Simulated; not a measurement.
**B₂ClH₆NSi: one molecule under many settings**

How do the results and run time of B₂ClH₆NSi respond when the settings are drawn wide?

The runs use an electronic-structure code, Gaussian basis; the settings change from run to run.

### Step 1. The geometry

The geometry comes from an earlier relaxation with PBE0-D4 in a triple-zeta def2 set; it is a stationary point, not always the lowest conformer.

11 atoms, charge 0, spin multiplicity 1.

Atoms are counted from 1 here; the program's logs count them from 0.

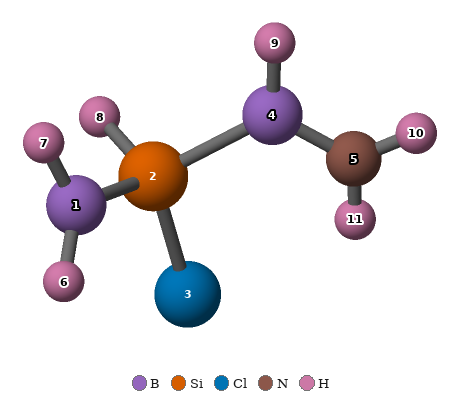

The structure; boron purple, silicon orange, chlorine blue, nitrogen brown, hydrogen pink; atoms are numbered from 1 in the order of the file.

### Step 2. CAM-B3LYP/6-31G

This run has charge -1, multiplicity 2, coordinates scaled by 0.92, finite nuclei.

in.yaml

```yaml
crystal:
  periodic: [false, false, false]
  atoms:
    - {symbol: B, position_ang: [-0.187895, 1.704715, 1.168141]}
    - {symbol: Si, position_ang: [-0.497526, -0.050846, 0.732785]}
    - {symbol: Cl, position_ang: [0.606655, -1.257914, 1.748885]}
    - {symbol: B, position_ang: [-0.149108, -0.376681, -1.064320]}
    - {symbol: N, position_ang: [0.755388, -1.220257, -1.352600]}
    - {symbol: H, position_ang: [0.657209, 2.034698, 1.788057]}
    - {symbol: H, position_ang: [-0.857164, 2.473522, 0.750298]}
    - {symbol: H, position_ang: [-1.796067, -0.369854, 1.043870]}
    - {symbol: H, position_ang: [-0.691533, 0.136875, -1.874231]}
    - {symbol: H, position_ang: [0.988690, -1.446316, -2.220410]}
    - {symbol: H, position_ang: [1.231611, -1.680290, -0.701613]}
basis:
  gaussian: {orbitals: 6-31G, nuclear_model: gaussian}
total_charge: -1
magnetization: {spin_polarized: true, initial_magnetization: 1}
hamiltonian: {xc: {name: CAM-B3LYP}}
output: {forces: true}
```

On the command line:

```sh
$ dft run in.yaml --threads 4 --pin off --events-out ev --progress --plain --max-ram 10444MiB
```

Output:

```text
Functional definition: CAM-B3LYP
  name "CAM-B3LYP"
  cite "Yanai, Tew & Handy, Chem. Phys. Lett. 393, 51 (2004) doi:10.1016/j.cplett.2004.06.011"
  cite "Iikura, Tsuneda, Yanai & Hirao, J. Chem. Phys. 115, 3540 (2001) doi:10.1063/1.1383587"
  cite "Becke, Phys. Rev. A 38, 3098 (1988) doi:10.1103/PhysRevA.38.3098"
  cite "Lee, Yang & Parr, Phys. Rev. B 37, 785 (1988) doi:10.1103/PhysRevB.37.785"
  cite "Vosko, Wilk & Nusair, Can. J. Phys. 58, 1200 (1980) doi:10.1139/p80-159"
  parameter alpha = 0.19
  parameter beta = 0.46
  parameter omega = 0.33/bohr
  parameter ac = 0.81
  # Exact exchange under (alpha + beta erf(omega r))/r, Becke's under what is left of 1/r.
  exchange = (1 - alpha - beta)*b88_x + beta*b88_x_sr(omega) + alpha*exact_x + beta*exact_x_lr(omega)
  correlation = (1 - ac)*vwn5_c + ac*lyp_c
856 factors; integrals over basis functions are off by at most 1.7e-4 eV
354 factors; integrals over basis functions are off by at most 5.1e-6 eV
mean field evaluation 1: about -23331.1215 eV, gradient 2.5e1 eV
mean field evaluation 2: about -23332.8200 eV, gradient 2.0e1 eV
mean field evaluation 4: about -23334.7166 eV, gradient 1.0e0 eV
mean field evaluation 8: about -23334.8905 eV, gradient 2.9e-2 eV
mean field evaluation 16: about -23334.8905 eV, gradient 2.3e-4 eV
mean field -23334.89053839 eV, -857.5414103288 hartree, gradient 8.3e-5 eV, S^2 0.753892; 0 other end points of the search recorded, 0 dependent functions left out
the calculation of the forces begins
reference -23334.89066380 eV, -857.5414149378 hartree; 28, 27 occupied and 37, 38 virtual orbitals, 856 factors
Total energy: -23334.89066380 eV, -857.5414149378 hartree
Atom 0 at    -0.187895     1.704715     1.168141 Å, force     0.089632    -0.305265     0.075820 eV/Å
Atom 1 at    -0.497526    -0.050846     0.732785 Å, force    -2.491380     4.774511    -2.409904 eV/Å
Atom 2 at     0.606655    -1.257914     1.748885 Å, force     4.400057    -5.218104     4.079065 eV/Å
Atom 3 at    -0.149108    -0.376681    -1.064320 Å, force    -3.971609     2.946752     1.809685 eV/Å
Atom 4 at     0.755388    -1.220257    -1.352600 Å, force     2.150301    -1.830688    -1.328987 eV/Å
Atom 5 at     0.657209     2.034698     1.788057 Å, force     2.541512     0.974299     1.808057 eV/Å
Atom 6 at    -0.857164     2.473522     0.750298 Å, force    -1.982941     2.254022    -1.235277 eV/Å
Atom 7 at    -1.796067    -0.369854     1.043870 Å, force    -3.291930    -1.297154     0.664577 eV/Å
Atom 8 at    -0.691533     0.136875    -1.874231 Å, force    -1.502298     1.431463    -2.209042 eV/Å
Atom 9 at     0.988690    -1.446316    -2.220410 Å, force     1.508479    -1.151464    -4.807179 eV/Å
Atom 10 at     1.231611    -1.680290    -0.701613 Å, force     2.550177    -2.578372     3.553185 eV/Å
Dipole moment:     0.380944    -1.299705    -0.787448 e Å
```

It took 4.7 s on 4 threads, shared host; peak memory 0.25 GiB.

Largest force 7.952 eV/Å, ⟨S²⟩ 0.754.

### Step 3. PBEsol/def2-mTZVPP

Set apart from the defaults: atoms shaken by 0.15 Å, a grid of angular degree 11, finite nuclei, D3(BJ) with three-body dispersion, high accuracy.

in.yaml

```yaml
crystal:
  periodic: [false, false, false]
  atoms:
    - {symbol: B, position_ang: [-0.370433, 2.027513, 1.407463]}
    - {symbol: Si, position_ang: [-0.709832, -0.134380, 0.768513]}
    - {symbol: Cl, position_ang: [0.666058, -1.314568, 1.796934]}
    - {symbol: B, position_ang: [-0.429029, -0.582105, -1.089299]}
    - {symbol: N, position_ang: [0.889337, -1.269462, -1.183171]}
    - {symbol: H, position_ang: [0.710481, 2.245038, 1.992622]}
    - {symbol: H, position_ang: [-0.902561, 2.795846, 0.931045]}
    - {symbol: H, position_ang: [-1.868982, -0.481838, 1.345719]}
    - {symbol: H, position_ang: [-0.793445, -0.005452, -2.058887]}
    - {symbol: H, position_ang: [0.953678, -1.746697, -2.474117]}
    - {symbol: H, position_ang: [1.256453, -1.915169, -0.824207]}
basis:
  gaussian: {orbitals: def2-mTZVPP, final_grid: {core_spheres: 5, valence_spheres: 4, degree: 11}, nuclear_model: gaussian}
hamiltonian: {xc: {name: PBEsol}, dispersion: d3bjatm}
accuracy: high
output: {forces: true}
```

Launched as before.

Output:

```text
Functional definition: PBEsol
  name "PBEsol"
  cite "Perdew et al., Phys. Rev. Lett. 100, 136406 (2008) doi:10.1103/PhysRevLett.100.136406"
  cite "Perdew, Burke & Ernzerhof, Phys. Rev. Lett. 77, 3865 (1996) doi:10.1103/PhysRevLett.77.3865"
  parent pbesol
  exchange = pbesol_x
  correlation = pbesol_c
3058 factors; integrals over basis functions are off by at most 2.3e-8 eV
mean field evaluation 1: about -23267.2948 eV, gradient 7.0e1 eV
mean field evaluation 2: about -23215.9559 eV, gradient 1.3e2 eV
mean field evaluation 4: about -23277.7127 eV, gradient 1.5e1 eV
mean field evaluation 8: about -23278.5579 eV, gradient 2.4e-1 eV
mean field evaluation 16: about -23278.5350 eV, gradient 6.6e-4 eV
mean field -23278.53498253 eV, -855.4703818504 hartree, gradient 9.1e-9 eV, S^2 0.000000; 0 other end points of the search recorded, 0 dependent functions left out
the calculation of the forces begins
reference -23278.53498823 eV, -855.4703820596 hartree; 27, 27 occupied and 119, 119 virtual orbitals, 3058 factors
Total energy: -23278.65139747 eV, -855.4746600205 hartree
Atom 0 at    -0.370433     2.027513     1.407463 Å, force     3.878850    -5.563767     1.134999 eV/Å
Atom 1 at    -0.709832    -0.134380     0.768513 Å, force     2.717775     3.025407     0.468223 eV/Å
Atom 2 at     0.666058    -1.314568     1.796934 Å, force     0.389785    -0.247911     0.412187 eV/Å
Atom 3 at    -0.429029    -0.582105    -1.089299 Å, force     3.681872    -0.791261    -0.122426 eV/Å
Atom 4 at     0.889337    -1.269462    -1.183171 Å, force    -9.805254    11.277619   -13.736129 eV/Å
Atom 5 at     0.710481     2.245038     1.992622 Å, force    -0.979404    -0.158107    -0.055460 eV/Å
Atom 6 at    -0.902561     2.795846     0.931045 Å, force    -2.988740     3.935932    -1.987963 eV/Å
Atom 7 at    -1.868982    -0.481838     1.345719 Å, force    -3.499405    -1.020576     1.480184 eV/Å
Atom 8 at    -0.793445    -0.005452    -2.058887 Å, force    -0.464985    -0.136277    -0.384982 eV/Å
Atom 9 at     0.953678    -1.746697    -2.474117 Å, force     0.084005     1.983893     4.413345 eV/Å
Atom 10 at     1.256453    -1.915169    -0.824207 Å, force     6.985503   -12.304953     8.378023 eV/Å
Dipole moment:    -0.122309    -0.037402    -0.408058 e Å
```

Wall time 10 s (4 threads, shared host); peak memory 0.49 GiB.

Largest force 20.298 eV/Å, dipole 2.05 D.

### Step 4. revPBE/ANO-RCC-VTZP

Options: a point charge of 0.50 e beside it.

in.yaml

```yaml
crystal:
  periodic: [false, false, false]
  atoms:
    - {symbol: B, position_ang: [-0.204234, 1.852951, 1.269719]}
    - {symbol: Si, position_ang: [-0.540789, -0.055267, 0.796505]}
    - {symbol: Cl, position_ang: [0.659408, -1.367298, 1.900962]}
    - {symbol: B, position_ang: [-0.162074, -0.409436, -1.156870]}
    - {symbol: N, position_ang: [0.821074, -1.326367, -1.470217]}
    - {symbol: H, position_ang: [0.714357, 2.211629, 1.943540]}
    - {symbol: H, position_ang: [-0.931700, 2.688611, 0.815541]}
    - {symbol: H, position_ang: [-1.952247, -0.402016, 1.134641]}
    - {symbol: H, position_ang: [-0.751667, 0.148777, -2.037207]}
    - {symbol: H, position_ang: [1.074663, -1.572083, -2.413489]}
    - {symbol: H, position_ang: [1.338708, -1.826403, -0.762623]}
basis:
  gaussian: {orbitals: ANO-RCC-VTZP, point_charges: [{charge: 0.50, position_ang: [6.295, -0.165, 0.998]}]}
hamiltonian: {xc: {name: revPBE}}
```

Launched as before.

Output:

```text
Functional definition: revPBE
  name "revPBE"
  cite "Zhang & Yang, Phys. Rev. Lett. 80, 890 (1998) doi:10.1103/PhysRevLett.80.890"
  cite "Perdew, Burke & Ernzerhof, Phys. Rev. Lett. 77, 3865 (1996) doi:10.1103/PhysRevLett.77.3865"
  parameter kappa = 1.245
  parameter beta = 0.06672455060314922
  exchange = pbe_x(kappa = kappa, mu = beta*pi^2/3)
  correlation = pbe_c(beta = beta)
1797 factors; their error is unknown
mean field evaluation 1: about -23386.3979 eV, gradient 6.7e1 eV
mean field evaluation 2: about -23354.7304 eV, gradient 1.2e2 eV
mean field evaluation 4: about -23395.5925 eV, gradient 9.8e0 eV
mean field evaluation 8: about -23395.9188 eV, gradient 2.7e-1 eV
mean field evaluation 16: about -23395.8857 eV, gradient 3.4e-4 eV
mean field -23395.88573254 eV, -859.7829423699 hartree, gradient 8.1e-5 eV, S^2 0.000000; 0 other end points of the search recorded, 0 dependent functions left out
reference -23395.88581717 eV, -859.7829454799 hartree; 27, 27 occupied and 215, 215 virtual orbitals, 1797 factors
Total energy: -23395.88581717 eV, -859.7829454799 hartree
Relativity: scalar
```

Wall time 11 s (4 threads, shared host); peak memory 0.47 GiB.

### Step 5. r2SCANh/pcseg-2

This run has atoms shaken by 0.03 Å, density fitting with def2-universal-jkfit, finite nuclei, D3(BJ) with three-body dispersion.

in.yaml

```yaml
crystal:
  periodic: [false, false, false]
  atoms:
    - {symbol: B, position_ang: [-0.215566, 1.808800, 1.277498]}
    - {symbol: Si, position_ang: [-0.528833, -0.046347, 0.803539]}
    - {symbol: Cl, position_ang: [0.694977, -1.332652, 1.935543]}
    - {symbol: B, position_ang: [-0.119308, -0.363341, -1.210435]}
    - {symbol: N, position_ang: [0.781772, -1.353437, -1.494451]}
    - {symbol: H, position_ang: [0.705928, 2.186211, 1.893689]}
    - {symbol: H, position_ang: [-0.962646, 2.724378, 0.831050]}
    - {symbol: H, position_ang: [-1.971175, -0.450523, 1.123009]}
    - {symbol: H, position_ang: [-0.801073, 0.144624, -2.025106]}
    - {symbol: H, position_ang: [1.109666, -1.574955, -2.409400]}
    - {symbol: H, position_ang: [1.339432, -1.826035, -0.725955]}
basis:
  gaussian: {orbitals: pcseg-2, fitting: {mean_field: def2-universal-jkfit}, nuclear_model: gaussian}
hamiltonian: {xc: {name: r2SCANh}, dispersion: d3bjatm}
output: {forces: true}
```

The command is unchanged.

Output:

```text
Functional definition: r2SCANh
  name "r2SCANh"
  cite "Bursch, Neugebauer, Ehlert & Grimme, J. Chem. Phys. 156, 134105 (2022) doi:10.1063/5.0086040"
  cite "Furness, Kaplan, Ning, Perdew & Sun, J. Phys. Chem. Lett. 11, 8208 (2020) doi:10.1021/acs.jpclett.0c02405"
  cite "Furness, Kaplan, Ning, Perdew & Sun, J. Phys. Chem. Lett. 11, 9248 (2020) doi:10.1021/acs.jpclett.0c03077"
  parent r2scan
  parameter a = 0.1
  parameter k0 = 0.174
  parameter k1 = 0.065
  parameter a1 = 4.9479
  exchange = (1 - a)*r2scan_x(k0 = k0, k1 = k1, a1 = a1) + a*exact_x
  correlation = r2scan_c
591 factors; integrals over basis functions are off by at most 1.2e0 eV
mean field evaluation 1: about -23332.6393 eV, gradient 6.0e1 eV
mean field evaluation 2: about -23321.9460 eV, gradient 8.6e1 eV
mean field evaluation 4: about -23340.0747 eV, gradient 4.5e0 eV
mean field evaluation 8: about -23340.1372 eV, gradient 9.0e-2 eV
mean field evaluation 16: about -23340.1372 eV, gradient 2.9e-5 eV
mean field -23340.13720625 eV, -857.7342218166 hartree, gradient 2.9e-5 eV, S^2 0.000000; 0 other end points of the search recorded, 0 dependent functions left out
the calculation of the forces begins
reference -23340.13722390 eV, -857.7342224649 hartree; 27, 27 occupied and 215, 215 virtual orbitals, 591 factors
Total energy: -23340.21767603 eV, -857.7371790264 hartree
Atom 0 at    -0.215566     1.808800     1.277498 Å, force    -0.993760     1.630900    -0.576948 eV/Å
Atom 1 at    -0.528833    -0.046347     0.803539 Å, force    -0.520013    -0.820865    -0.319776 eV/Å
Atom 2 at     0.694977    -1.332652     1.935543 Å, force    -0.103785     0.056793    -0.201020 eV/Å
Atom 3 at    -0.119308    -0.363341    -1.210435 Å, force    -0.722771    -0.232467     1.187693 eV/Å
Atom 4 at     0.781772    -1.353437    -1.494451 Å, force     1.539157    -0.760530     1.676070 eV/Å
Atom 5 at     0.705928     2.186211     1.893689 Å, force     0.419755     0.088996     0.297447 eV/Å
Atom 6 at    -0.962646     2.724378     0.831050 Å, force     0.698049    -1.076069     0.427129 eV/Å
Atom 7 at    -1.971175    -0.450523     1.123009 Å, force     0.655725     0.168391    -0.193623 eV/Å
Atom 8 at    -0.801073     0.144624    -2.025106 Å, force     0.080206     0.297757    -0.409674 eV/Å
Atom 9 at     1.109666    -1.574955    -2.409400 Å, force     0.002313    -0.228043    -0.402492 eV/Å
Atom 10 at     1.339432    -1.826035    -0.725955 Å, force    -1.054876     0.875137    -1.484808 eV/Å
Dipole moment:     0.155271    -0.041575    -0.491868 e Å
```

Run time: 8.6 s. Hardware: 4 threads, shared host; peak memory 0.4 GiB.

Largest force 2.399 eV/Å, dipole 2.49 D.

### Step 6. SVWN5/aug-cc-pVDZ

Set apart from the defaults: high accuracy.

in.yaml

```yaml
crystal:
  periodic: [false, false, false]
  atoms:
    - {symbol: B, position_ang: [-0.204234, 1.852951, 1.269719]}
    - {symbol: Si, position_ang: [-0.540789, -0.055267, 0.796505]}
    - {symbol: Cl, position_ang: [0.659408, -1.367298, 1.900962]}
    - {symbol: B, position_ang: [-0.162074, -0.409436, -1.156870]}
    - {symbol: N, position_ang: [0.821074, -1.326367, -1.470217]}
    - {symbol: H, position_ang: [0.714357, 2.211629, 1.943540]}
    - {symbol: H, position_ang: [-0.931700, 2.688611, 0.815541]}
    - {symbol: H, position_ang: [-1.952247, -0.402016, 1.134641]}
    - {symbol: H, position_ang: [-0.751667, 0.148777, -2.037207]}
    - {symbol: H, position_ang: [1.074663, -1.572083, -2.413489]}
    - {symbol: H, position_ang: [1.338708, -1.826403, -0.762623]}
basis:
  gaussian: {orbitals: aug-cc-pVDZ}
hamiltonian: {xc: {name: SVWN5}}
accuracy: high
output: {forces: true}
```

Same command.

Output:

```text
Functional definition: SVWN5
  name "SVWN5"
  cite "Dirac, Proc. Camb. Phil. Soc. 26, 376 (1930) doi:10.1017/S0305004100016108"
  cite "Slater, Phys. Rev. 81, 385 (1951) doi:10.1103/PhysRev.81.385"
  cite "Vosko, Wilk & Nusair, Can. J. Phys. 58, 1200 (1980) doi:10.1139/p80-159"
  exchange = slater_x
  correlation = vwn5_c
3508 factors; integrals over basis functions are off by at most 3.8e-9 eV
mean field evaluation 1: about -23229.2248 eV, gradient 7.2e1 eV
mean field evaluation 2: about -23189.2065 eV, gradient 1.3e2 eV
mean field evaluation 4: about -23240.9547 eV, gradient 1.3e1 eV
mean field evaluation 8: about -23241.5607 eV, gradient 1.7e-1 eV
mean field evaluation 16: about -23241.5588 eV, gradient 4.2e-5 eV
mean field -23241.55877505 eV, -854.1115312886 hartree, gradient 5.3e-8 eV, S^2 0.000000; 0 other end points of the search recorded, 0 dependent functions left out
the calculation of the forces begins
reference -23241.55878931 eV, -854.1115318127 hartree; 27, 27 occupied and 150, 150 virtual orbitals, 3508 factors
Total energy: -23241.55878931 eV, -854.1115318127 hartree
Atom 0 at    -0.204234     1.852951     1.269719 Å, force    -0.115146    -0.585865    -0.136468 eV/Å
Atom 1 at    -0.540789    -0.055267     0.796505 Å, force     0.181880     0.585921    -0.315128 eV/Å
Atom 2 at     0.659408    -1.367298     1.900962 Å, force     0.277325    -0.318924     0.157354 eV/Å
Atom 3 at    -0.162074    -0.409436    -1.156870 Å, force     0.091878    -0.091304     0.295453 eV/Å
Atom 4 at     0.821074    -1.326367    -1.470217 Å, force    -0.468695     0.448256     0.172052 eV/Å
Atom 5 at     0.714357     2.211629     1.943540 Å, force     0.358497     0.099406     0.254344 eV/Å
Atom 6 at    -0.931700     2.688611     0.815541 Å, force    -0.282444     0.280986    -0.189065 eV/Å
Atom 7 at    -1.952247    -0.402016     1.134641 Å, force    -0.360185    -0.107314     0.066433 eV/Å
Atom 8 at    -0.751667     0.148777    -2.037207 Å, force    -0.192675     0.180726    -0.260165 eV/Å
Atom 9 at     1.074663    -1.572083    -2.413489 Å, force     0.142520    -0.139803    -0.665987 eV/Å
Atom 10 at     1.338708    -1.826403    -0.762623 Å, force     0.367045    -0.352085     0.621176 eV/Å
Dipole moment:     0.110214    -0.062723    -0.455923 e Å
```

Wall time 18 s (4 threads, shared host); peak memory 0.87 GiB.

Largest force 0.803 eV/Å, dipole 2.27 D.

### Step 7. r2SCAN/cc-pVDZ

This run has atoms shaken by 0.15 Å, a point charge of -1.00 e beside it, relativity set to scalar, high accuracy.

in.yaml

```yaml
crystal:
  periodic: [false, false, false]
  atoms:
    - {symbol: B, position_ang: [0.040773, 1.799289, 1.219342]}
    - {symbol: Si, position_ang: [-0.760179, 0.123770, 0.531862]}
    - {symbol: Cl, position_ang: [0.687905, -1.516194, 1.841610]}
    - {symbol: B, position_ang: [0.070058, -0.371704, -1.059370]}
    - {symbol: N, position_ang: [0.592620, -1.333105, -1.606910]}
    - {symbol: H, position_ang: [0.674921, 2.135373, 1.961369]}
    - {symbol: H, position_ang: [-1.071646, 2.674789, 0.756126]}
    - {symbol: H, position_ang: [-1.967338, -0.486838, 0.919895]}
    - {symbol: H, position_ang: [-0.746557, 0.191173, -1.794988]}
    - {symbol: H, position_ang: [1.198901, -1.605516, -2.231155]}
    - {symbol: H, position_ang: [1.248161, -1.989528, -1.031313]}
basis:
  gaussian: {orbitals: cc-pVDZ, point_charges: [{charge: -1.00, position_ang: [5.289, 0.878, -0.718]}]}
hamiltonian: {xc: {name: r2SCAN}, pseudopotentials: {relativity: scalar}}
accuracy: high
```

Launched as before.

Output:

```text
Functional definition: r2SCAN
  name "r2SCAN"
  cite "Furness, Kaplan, Ning, Perdew & Sun, J. Phys. Chem. Lett. 11, 8208 (2020) doi:10.1021/acs.jpclett.0c02405"
  cite "Furness, Kaplan, Ning, Perdew & Sun, J. Phys. Chem. Lett. 11, 9248 (2020) doi:10.1021/acs.jpclett.0c03077"
  parent r2scan
  parameter k0 = 0.174
  parameter k1 = 0.065
  parameter a1 = 4.9479
  exchange = r2scan_x(k0 = k0, k1 = k1, a1 = a1)
  correlation = r2scan_c
2547 factors; integrals over basis functions are off by at most 4.1e-9 eV
mean field evaluation 1: about -23375.1890 eV, gradient 5.9e1 eV
mean field evaluation 2: about -23346.9535 eV, gradient 1.1e2 eV
mean field evaluation 4: about -23382.6347 eV, gradient 7.8e0 eV
mean field evaluation 8: about -23382.8640 eV, gradient 2.4e-1 eV
mean field evaluation 16: about -23382.8643 eV, gradient 2.8e-5 eV
mean field -23382.86426914 eV, -859.3044124161 hartree, gradient 6.6e-8 eV, S^2 0.000000; 0 other end points of the search recorded, 0 dependent functions left out
reference -23382.86427000 eV, -859.3044124480 hartree; 27, 27 occupied and 81, 81 virtual orbitals, 2547 factors
Total energy: -23382.86427000 eV, -859.3044124480 hartree
Relativity: scalar
```

Wall time 11 s (4 threads, shared host); peak memory 0.42 GiB.

[end of part 1 of 2]
